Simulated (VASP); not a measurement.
# The band structure of LiNbO₃

LiNbO₃, trigonal, space group R3c (No. 161), a = 5.152 Å and c = 13.869 Å. These bands were computed with PBE and spin–orbit coupling in VASP (4 × 4 × 4 k-points). Dots are the computed points. Zero is the top of the valence band.

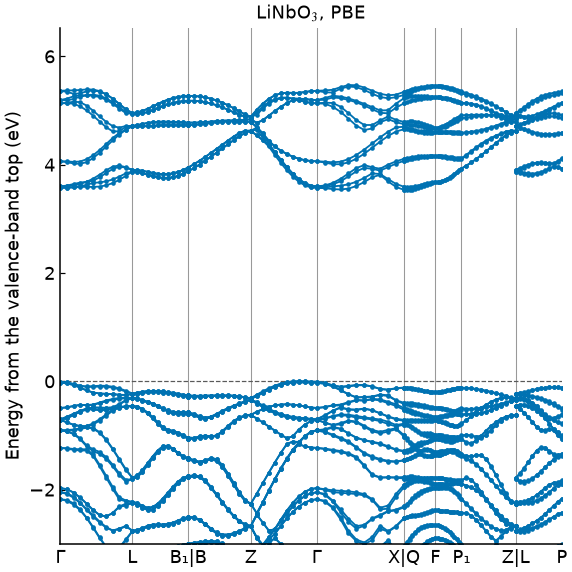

Along this path the valence-band top lies between Γ and Z (about 27 % of the way from Γ) and the conduction-band bottom between Q and F (about 9 % of the way from Q). That makes an indirect gap of 3.53 eV. Vertical transitions start at 3.58 eV, at Γ. Another minimum, between Γ and X (about 27 % of the way from Γ), lies only 13 meV higher. PBE as a rule gives too small a gap, so the measured one is probably larger.

| point | highest filled (eV) | lowest empty (eV) | difference (eV) |
| --- | --- | --- | --- |
| Γ | −0.01 | 3.57 | 3.58 |
| L | −0.23 | 3.87 | 4.10 |
| B₁ | −0.26 | 3.87 | 4.14 |
| B | −0.26 | 3.87 | 4.14 |
| Z | −0.32 | 4.62 | 4.94 |
| X | −0.12 | 3.53 | 3.65 |
| Q | −0.12 | 3.53 | 3.65 |
| F | −0.20 | 3.67 | 3.88 |
| P₁ | −0.12 | 3.93 | 4.05 |

The run (VASP, SCF and bands, PBE, spin-orbit, LiNbO3, 10 atoms, k-mesh 4×4×4, cutoff 650 eV) took 6.2 min on 8 MPI ranks of Intel Xeon 6975P-C (Granite Rapids), shared host.
